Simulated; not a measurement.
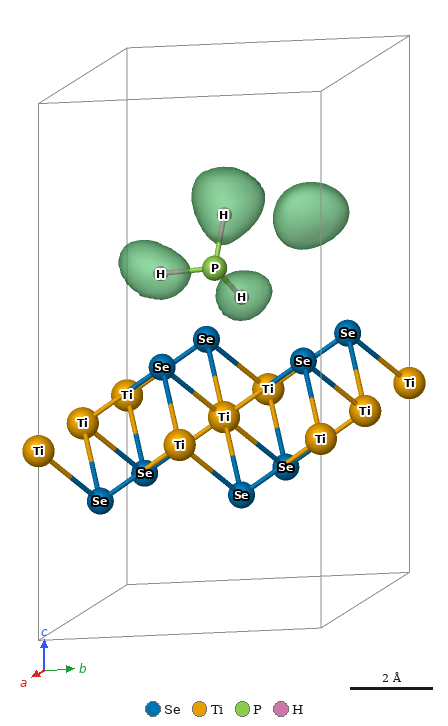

Figure. Ti4PH3Se8 (slab). Isosurface of the ELF at 0.9 (green), seen slightly off an axis. Only the valence region is drawn (cores and ρ < 0.01 e/Å³ removed). Sticks mark near contacts.

Not relaxed (largest force 0.7 eV/Å).

Computed with Kohn-Sham DFT of a periodic cell, PBE, built-in PAW.

In a PAW calculation such maps are meaningful between the atoms, not at the nuclei.

```cif
data_structure
_symmetry_space_group_name_H-M 'P 1'
_symmetry_Int_Tables_number 1
_cell_length_a 7.0720
_cell_length_b 7.0720
_cell_length_c 23.1421
_cell_angle_alpha 90.000
_cell_angle_beta 90.000
_cell_angle_gamma 120.000
_cell_volume 1002.35
loop_
_atom_site_label
_atom_site_type_symbol
_atom_site_fract_x
_atom_site_fract_y
_atom_site_fract_z
_atom_site_occupancy
Se1 Se 0.33333 0.16667 0.34569 1
Se2 Se 0.33333 0.66667 0.34569 1
Se3 Se 0.83333 0.16667 0.34569 1
Se4 Se 0.83333 0.66667 0.34569 1
Ti1 Ti 0.00000 0.00000 0.41190 1
Ti2 Ti 0.00000 0.50000 0.41190 1
Ti3 Ti 0.50000 0.00000 0.41190 1
Ti4 Ti 0.50000 0.50000 0.41190 1
Se5 Se 0.16667 0.33333 0.47811 1
Se6 Se 0.16667 0.83333 0.47811 1
Se7 Se 0.66667 0.33333 0.47811 1
Se8 Se 0.66667 0.83333 0.47811 1
P1 P 0.95706 0.61033 0.59889 1
H1 H 0.82402 0.37738 0.58819 1
H2 H 0.83135 0.60508 0.64912 1
H3 H 0.83333 0.66667 0.55935 1
```

Describe the localisation domains.

Answer. At this value the surface marks out three regions around hydrogen nuclei and one lobe on P, pointing away from the bonds (lone pairs), counted in one cell of 16 atoms. Counts are for one cell; the picture repeats the cell along the surface.

Values along the shortest contacts:
P–H (1.45 Å): the ELF climbs to about 1 towards the hydrogen, as it does in any bond to H (a covalent bond by its length). Ti–Se (2.55 Å): the ELF is about 0.55 at the midpoint.

Timing: the run behind this (16 atoms in its input) took 59 s of wall time on 4 threads of Arm Neoverse V1, with a peak memory of 2.9 GiB. Launch command: `dft run input.yaml --threads 4 --pin off --max-ram 11264MiB --backend cpu --events-out ev --progress --plain --runs-dir out`. The host was shared, so the time is rough. The program was a development build.
